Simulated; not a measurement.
# O_i in TiO₂ by PBEsol and r²SCAN

An O interstitial, placed in a void with 4 neighbours (O_i) in TiO₂ (Pbcn), in a supercell of 96 atoms, run with PBEsol and with r²SCAN, both on r²SCAN geometries, the first with 1 × 1 × 1 k-points, the second with 2 × 2 × 2 k-points. Chemical potentials are those of the pure elements in each functional. For O this is the O-rich limit, where the defect costs the least; other conditions shift all charge states alike. Each panel has its own valence edge at zero. The table lists the levels that lie inside the gap in both.

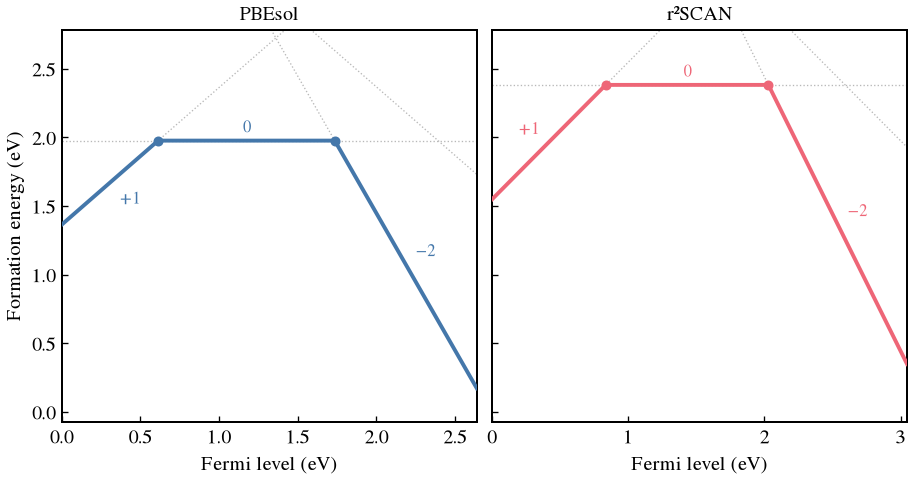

```
level above the valence edge (eV)  PBEsol  r²SCAN
                          ε(+1/0)    0.61    0.84
                          ε(0/−2)    1.74    2.03
                              gap    2.64    3.05
```

The gap opens from 2.64 eV in PBEsol to 3.05 eV in r²SCAN. Through the gap the lowest state goes +1 → 0 → −2 in both. Of the levels inside both gaps, counted from each one's valence edge, ε(0/−2) moves the most, up by 0.29 eV. Under these conditions the neutral defect costs 1.98 eV in PBEsol and 2.38 eV in r²SCAN. The k-points differ too, so differences of a tenth of an eV needn't come from the functional. Charge states from +1 to −2 were run. Only this site was run; in some charge states another one may be lower. Dotted lines continue the other charge states. The host's structure is taken as given; whether TiO₂ has it at room conditions isn't tested.

Values given without a source come from calculations.

Wall times in the study that this comes from, which may hold more runs than are used here, on shared hosts:

| run | level | formula | atoms | charge | k-mesh | cutoff | hardware | runs | wall time |
| --- | --- | --- | --- | --- | --- | --- | --- | --- | --- |
| cell relaxation | r2SCAN | TiO2 | 12 | 0 | 6×5×6 | 500 eV | 10 threads of AMD EPYC 7R13 (Zen 3) | 1 | 18 s |
| DFPT phonons | PBEsol | TiO2 | 12 | 0 | 5×5×5 | 420 eV | 10 threads of AMD EPYC 7R13 (Zen 3) | 1 | 68 s |
| SCF | r2SCAN | TiO2 | 12 to 24 | 0 | 4×2×4 to 6×5×6 | 500 eV | 10 threads of AMD EPYC 7R13 (Zen 3) | 2 | 2.8 to 3 s each |
| SCF | r2SCAN | TiO2 | 96 | 0 | 1×1×1 | 500 eV | 1 × NVIDIA H100 80GB HBM3 with 10 threads of AMD EPYC 7R13 (Zen 3) | 1 | 2.1 s |
| relaxation of atoms | r2SCAN | TiO2; Ti32O65 | 96 to 97 | -2 to 0 | 1×1×1 | 500 eV | 1 × NVIDIA H100 80GB HBM3 with 10 threads of AMD EPYC 7R13 (Zen 3) | 4 | 3.5 to 21 s each |
| relaxation of atoms | r2SCAN, spin-polarised | Ti32O65 | 97 | -2 to +1 | 1×1×1 | 500 eV | 1 × NVIDIA H100 80GB HBM3 with 10 threads of AMD EPYC 7R13 (Zen 3) | 4 | 30 to 38 s each |
| relaxation of atoms | r2SCAN | TiO2 | 24 | 0 | 2×1×2 | 500 eV | 10 threads of AMD EPYC 7R13 (Zen 3) | 1 | 5.9 s |
| SCF and bands | r2SCAN | TiO2 | 12 | 0 | 6×5×6 | 500 eV | 10 threads of AMD EPYC 7R13 (Zen 3) | 2 | 11 to 12 s each |
| SCF, from a saved state | r2SCAN | Ti32O65 | 97 | -2 to 0 | 2×2×2 | 500 eV | 1 × NVIDIA H100 80GB HBM3 with 10 threads of AMD EPYC 7R13 (Zen 3) | 6 | 4 to 7.6 s each |
| SCF and fields at the nuclei, from a saved state | r2SCAN, spin-polarised | Ti32O65 | 97 | -2 to +1 | 2×2×2 | 500 eV | 1 × NVIDIA H100 80GB HBM3 with 10 threads of AMD EPYC 7R13 (Zen 3) | 4 | 19 s each |
| place-levels (post-processing) | r2SCAN | Ti32O65 | 97 | 0 | – | – | 10 threads of AMD EPYC 7R13 (Zen 3) | 1 | 0.78 s |
| SCF | PBEsol | Ti32O65 | 97 | -2 to 0 | 1×1×1 | 420 eV | 1 × NVIDIA H100 80GB HBM3 with 10 threads of AMD EPYC 7R13 (Zen 3) | 2 | 3.4 to 3.9 s each |
| SCF and fields at the nuclei | PBEsol, spin-polarised | Ti32O65 | 97 | -2 to +1 | 1×1×1 | 420 eV | 1 × NVIDIA H100 80GB HBM3 with 10 threads of AMD EPYC 7R13 (Zen 3) | 4 | 9.1 to 10 s each |
| SCF | PBEsol | TiO2 | 24 | 0 | 2×1×2 | 420 eV | 10 threads of AMD EPYC 7R13 (Zen 3) | 1 | 2 s |
| SCF and bands | PBEsol | TiO2 | 12 | 0 | 6×5×6 | 420 eV | 10 threads of AMD EPYC 7R13 (Zen 3) | 1 | 7.4 s |
| place-levels (post-processing) | PBEsol | Ti32O65 | 97 | 0 | – | – | 10 threads of AMD EPYC 7R13 (Zen 3) | 1 | 0.5 s |

Each time is that of one step. Some steps read the files of earlier runs, which need not all be listed here.
